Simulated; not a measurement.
**Energy of Nb₂O₅ along a shift of atoms along one path**

System: Nb₂O₅ (Cm, 7 atoms in the cell).
Method: DFT PBEsol, scalar-relativistic, plane waves, PAW, PAW set soft_1, no spin polarisation.

The 9 runs differ only in the geometry, by a shift of atoms along one path in a fixed cell. The shift s is measured from run 5: Nb2 moves along the Cartesian direction (−0.03, 0.00, 1.00), and Nb1, O3, O4, O6 and O7 with it in fixed proportion. The structure derives from a Materials Project entry.

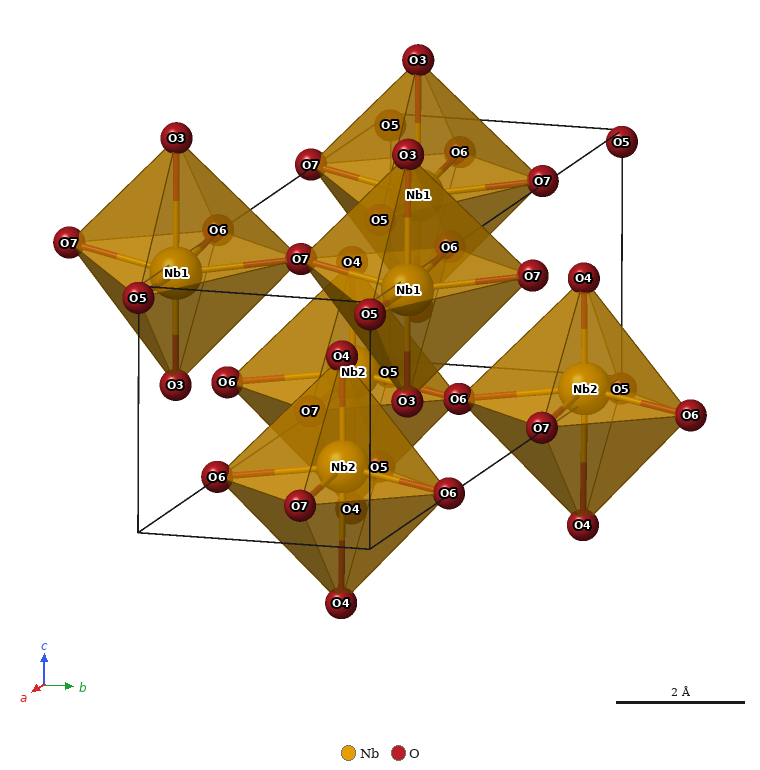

Figure 1. The structure of run 5 (polyhedral view of the cell 2 times as large as that of the calculation, set on its symmetry axes, seen slightly off an axis; polyhedra are completed across the faces of the cell; atoms are numbered from 1 in the order of the input). An atom can appear more than once, as a periodic image.

### Input of run 5
```yaml
crystal:
  lattice:
    - [6.433382535, -1.9103346025, 0.0101269522]
    - [6.433382535, 1.9103346025, 0.0101269522]
    - [-0.0519317653, 0.0, 3.9596456149]
  atoms:
    - { symbol: Nb, position: [0.8526705682, 0.8526705682, 0.9498774142] }
    - { symbol: Nb, position: [0.146058426, 0.146058426, 0.0544281467] }
    - { symbol: O, position: [0.8523967747, 0.8523967747, 0.4959720721] }
    - { symbol: O, position: [0.1514319965, 0.1514319965, 0.5043758894] }
    - { symbol: O, position: [0.0018557192, 0.0018557192, -0.0465117082] }
    - { symbol: O, position: [0.6852132827, 0.6852132827, 0.0064972851] }
    - { symbol: O, position: [0.3164829711, 0.3164829711, 1.0146640221] }
basis:
  ecutwfc: 520.0
kpoints:
  mp_grid: { grid: [8, 8, 8] }
hamiltonian:
  xc: pbesol
  pseudopotentials: { kind: paw, paw: { folder: soft_1 } }
scf:
  occupations: { method: gaussian, width: 0.05 }
output:
  forces: true
  stress: true
  eigenvalues: true
```

Command:
```bash
dft run input.yaml --threads 4 --pin off --max-ram 8192MiB --backend cpu --events-out ev --progress --plain --runs-dir out
```

Run 7 differs from it as follows:
```diff
-    - { symbol: Nb, position: [0.8526705682, 0.8526705682, 0.9498774142] }
-    - { symbol: Nb, position: [0.146058426, 0.146058426, 0.0544281467] }
-    - { symbol: O, position: [0.8523967747, 0.8523967747, 0.4959720721] }
-    - { symbol: O, position: [0.1514319965, 0.1514319965, 0.5043758894] }
+    - { symbol: Nb, position: [0.852798317, 0.852798317, 0.9286740699] }
+    - { symbol: Nb, position: [0.1459306772, 0.1459306772, 0.075631491] }
+    - { symbol: O, position: [0.8537559659, 0.8537559659, 0.4778969152] }
+    - { symbol: O, position: [0.1500728053, 0.1500728053, 0.5224510463] }
-    - { symbol: O, position: [0.6852132827, 0.6852132827, 0.0064972851] }
-    - { symbol: O, position: [0.3164829711, 0.3164829711, 1.0146640221] }
+    - { symbol: O, position: [0.6861372605, 0.6861372605, 0.0222486521] }
+    - { symbol: O, position: [0.3155589933, 0.3155589933, 0.9989126551] }
```

### Results, with one run withheld

```csv
run,shift s of Nb2 (Å),"free energy per atom, from the lowest run given (meV)",pressure (GPa),gap on the mesh (eV),force along the path (eV/Å)
1,−0.1680,30.52,−0.32,2.02,1.972
2,−0.1260,19.75,−0.18,2.06,1.616
3,−0.0840,11.16,−0.12,2.09,1.245
4,−0.0420,4.86,−0.15,2.12,0.847
5,0.0000,1.06,−0.27,2.14,0.413
6,0.0420,0.00,−0.47,2.16,−0.068
7,0.0840,?,?,?,?
8,0.1260,7.36,−1.08,2.17,−1.199
9,0.1680,16.49,−1.46,2.16,−1.854
```

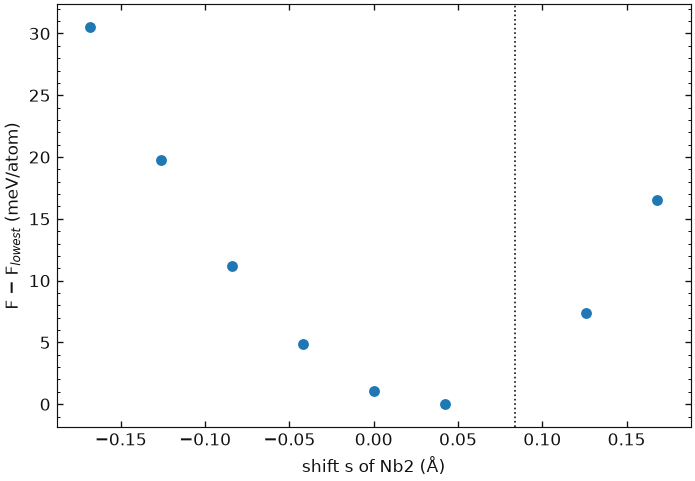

Figure 2. Free energy per atom of the runs given; the dotted line marks run 7.

What should run 7 give?

A cubic polynomial in the coordinate, fitted to the 8 runs given, misses them by at most 0.09 meV per atom. With x = s + 0.0105, it reads F = 1.7089 − 75.09 x + 776.68 x² + 595.99 x³ (meV per atom). At run 7 it gives 2.05 meV per atom, and the run itself gives 1.99. The slope of the fit gives a force −dF/ds of −0.614 eV/Å along the path (summed over the atoms that move), and the printed forces give −0.604 eV/Å. The fit has its minimum at s = 0.0354 Å. The gap on the mesh lies between 2.02 eV (run 1) and 2.17 eV (run 8); run 7 has 2.17 eV. These are gaps of this functional on this mesh, which can miss the band edges; they aren't the measured gap.

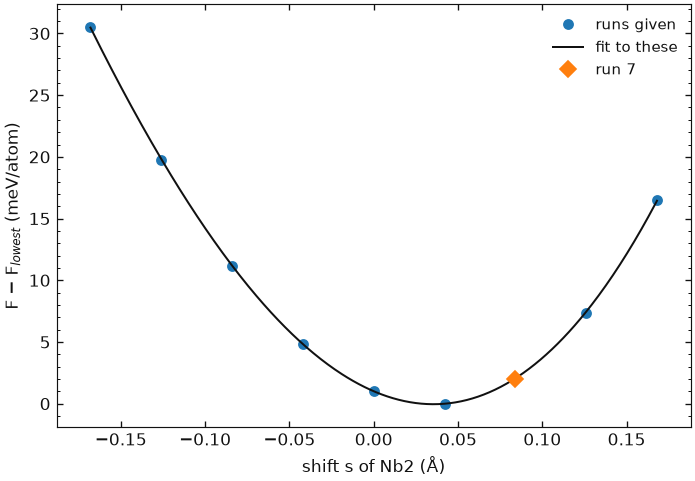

Figure 3. The fit and the withheld run.

### Output, shortened to warnings, some set-up lines, iterations and results (run 7)
```
Warning: [file] the record states the generating functional pbe (its physics header spells it `PBE`), which answers neither for hamiltonian.xc's functional nor for the pbesol family's — results may be inconsistent (PPs are generated against a specific XC)
Warning: [file] the record states the generating functional pbe (its physics header spells it `PBE`), which answers neither for hamiltonian.xc's functional nor for the pbesol family's — results may be inconsistent (PPs are generated against a specific XC)
Basis set: ecut = 520 eV, 2627 PW (Γ), exchange–correlation on 100×100×60 points (8 copies of the dense FFT grid, shifted against one another)
Symmetry: 2 space group operations
k-points: 150 of 512 (time reversal used)
Initial density: superposition of atomic densities (chi_scale 0.1, normalization cell, long waves kept (reshape's long-wave potential 0.03 eV rms))
[...]
SCF iter   1: F=—  HF=-11802.653745 eV  |F-HF|=—  |Δ(HF+E_count)|=         —  Δρ=8.84e-2  dr2=7.71e0  ethr=3.10e-3  ⟨swp⟩=6.1  Hψ=21170  notcnv=0
SCF iter   2: F=—  HF=-11801.337341 eV  |F-HF|=—  |Δ(HF+E_count)|=    1.32e0  Δρ=4.80e-2  dr2=1.05e0  ethr=3.10e-3  ⟨swp⟩=2.9  Hψ=10707  notcnv=0  defer=182
SCF iter   3: F=—  HF=-11801.200388 eV  |F-HF|=—  |Δ(HF+E_count)|=   1.37e-1  Δρ=2.19e-2  dr2=3.10e-1  ethr=1.88e-3  ⟨swp⟩=2.0  Hψ=8119  notcnv=0  defer=32
SCF iter   4: F=—  HF=-11801.197123 eV  |F-HF|=—  |Δ(HF+E_count)|=   3.26e-3  Δρ=1.26e-2  dr2=1.31e-1  ethr=5.54e-4  ⟨swp⟩=2.9  Hψ=9321  notcnv=0  defer=219
SCF iter   5: F=—  HF=-11801.181383 eV  |F-HF|=—  |Δ(HF+E_count)|=   1.57e-2  Δρ=2.45e-3  dr2=1.12e-2  ethr=2.34e-4  ⟨swp⟩=2.0  Hψ=7795  notcnv=0  defer=69
SCF iter   6: F=—  HF=-11801.187615 eV  |F-HF|=—  |Δ(HF+E_count)|=   6.23e-3  Δρ=1.14e-3  dr2=1.83e-3  ethr=2.01e-5  ⟨swp⟩=2.1  Hψ=7186  notcnv=0  defer=69
SCF iter   7: F=—  HF=-11801.189005 eV  |F-HF|=—  |Δ(HF+E_count)|=   1.39e-3  Δρ=6.73e-4  dr2=5.09e-4  ethr=3.27e-6  ⟨swp⟩=2.0  Hψ=7593  notcnv=0  defer=69
SCF iter   8: F=—  HF=-11801.189308 eV  |F-HF|=—  |Δ(HF+E_count)|=   3.03e-4  Δρ=3.00e-4  dr2=8.65e-5  ethr=9.09e-7  ⟨swp⟩=2.0  Hψ=7518  notcnv=0  defer=69
SCF iter   9: F=—  HF=-11801.189447 eV  |F-HF|=—  |Δ(HF+E_count)|=   1.39e-4  Δρ=9.62e-5  dr2=1.10e-5  ethr=1.54e-7  ⟨swp⟩=2.0  Hψ=7460  notcnv=0  defer=69
SCF iter  10: F=—  HF=-11801.189481 eV  |F-HF|=—  |Δ(HF+E_count)|=   3.47e-5  Δρ=9.56e-5  dr2=8.05e-6  ethr=1.96e-8  ⟨swp⟩=2.0  Hψ=7888  notcnv=0  defer=69
SCF iter  11: F=—  HF=-11801.189482 eV  |F-HF|=—  |Δ(HF+E_count)|=   8.95e-7  Δρ=1.26e-5  dr2=1.64e-7  ethr=1.44e-8  ⟨swp⟩=2.0  Hψ=7295  notcnv=0  defer=69
SCF iter  12: F=—  HF=-11801.189483 eV  |F-HF|=—  |Δ(HF+E_count)|=   6.04e-7  Δρ=1.14e-5  dr2=1.09e-7  ethr=1.79e-10  ⟨swp⟩=7.8  Hψ=20545  notcnv=0
SCF iter  13: F=-11801.189483 eV  HF=-11801.189483 eV  |F-HF|=2.05e-9  |Δ(HF+E_count)|=   5.36e-8  Δρ=4.19e-6  dr2=1.49e-8  ethr=1.79e-10  ⟨swp⟩=4.5  Hψ=16067  notcnv=0
SCF 1 converged in 13 iterations: F = -11801.189483 eV  dr2 = 1.49e-8
SCF converged after 13 iterations
Free energy (F): -11801.189483 eV
Harris-Foulkes:  -11801.189483 eV  (|F-HF|=2.05e-9)
Internal energy: -11801.189483 eV  (E = F + TS)
E sigma→0 (E₀):  -11801.189483 eV
Fermi energy:    7.436832 eV
--- Per-component energies (eV) ---
  E_band       = -480.236519
  E_kinetic    = 1582.550703
  E_local      = -4590.990621  (includes V_loc(G=0)·N_el)
  E_nonlocal   = 446.248880
  E_hartree    = 1691.068949
  E_xc         = -680.748577
  E_vxc        = -850.764895  (∫ρ·V_xc dr)
  E_paw        = -6833.813601  (= ΣΔE_a)
  E_vpaw       = -449.419416  (= ΣTr[D̂ρ^β])
  E_aug_tail   = 0.001071  (compensation charges beyond the density's cutoff)
  E_ewald      = -3416.060145
  E_core_change = 0.553859  (= ΣΔE_core)
  E_smearing   = -0.000000  (= −TS)
  E_closure    = 0.000000  (closes the sum)
  Σ components = -11801.189483   (vs F -11801.189483, Δ=0.00e0)
--- Forces (eV/Å), atoms counted from 1 ---
  atom   1  Nb     0.42201251    -0.00000000    -0.04502008
  atom   2  Nb     0.06793598    -0.00000000    -0.55537322
  atom   3  O     -0.17447754     0.00000000     0.02021017
  atom   4  O     -0.04498754    -0.00000000    -0.02264241
  atom   5  O     -0.09542057     0.00000000     1.01353459
  atom   6  O     -0.08131919    -0.00000000    -0.23358906
  atom   7  O     -0.09374737    -0.00000000    -0.17716671
  max |Σ_I F_I| component: 4.67e-5 eV/Å
--- Stress (GPa, compression-positive) ---
       -2.279878       0.000000      -0.148521
        0.000000      -0.758269       0.000000
       -0.148521       0.000000       0.795430
  P = ⅓ Tr σ = -0.7476 GPa (-7.476 kbar)
```

The program warns: the PAW datasets were made with another functional.

Cost: 9 timed runs behind this (PBEsol single point; inputs of 7 atoms) took 15 to 18 s of wall time each (median 17 s), on 4 threads of Arm Neoverse V2. The hosts were shared, and the program was a development build.
